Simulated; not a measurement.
# The band structure of HfS₂

HfS₂ (space group P3̄m1, No. 164); a = 3.640 Å and c = 6.056 Å. These bands were calculated with the PBE functional and spin–orbit coupling (a plane-wave cutoff of 420 eV and 9 × 9 × 6 k-points). Dots are the computed points. Zero is the top of the valence band.

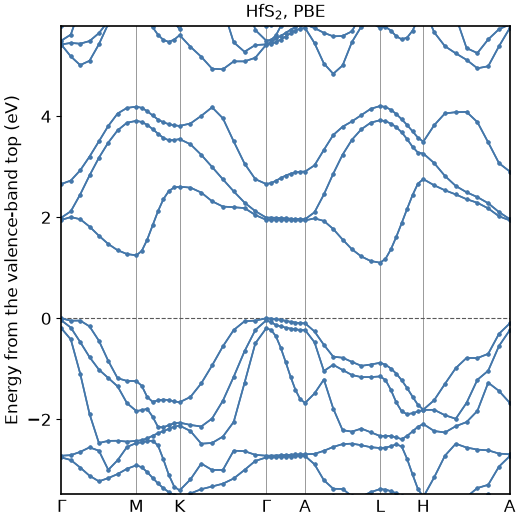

Along this path the valence-band top lies at Γ and the conduction-band bottom at L. The gap between them is 1.10 eV and indirect; the smallest vertical gap is 1.95 eV, at Γ. PBE as a rule gives too small a gap, so the measured one is probably larger.

| point | highest filled (eV) | lowest empty (eV) | difference (eV) |
| --- | --- | --- | --- |
| Γ | 0.00 | 1.95 | 1.95 |
| M | −1.24 | 1.25 | 2.49 |
| K | −1.66 | 2.61 | 4.27 |
| A | −0.10 | 1.94 | 2.04 |
| L | −0.88 | 1.10 | 1.98 |
| H | −1.81 | 2.76 | 4.56 |

What the underlying runs cost (PBE, spin-orbit, HfS2, 3 atoms, k-mesh 9×9×6, cutoff 420 eV), all on 4 threads of Arm Neoverse N1, shared host:

| run | dense mesh | wall time |
| --- | --- | --- |
| relaxation of atoms | – | 59 s |
| SCF, dense-mesh levels and bands, from a saved state | 12×12×6 | 70 s |
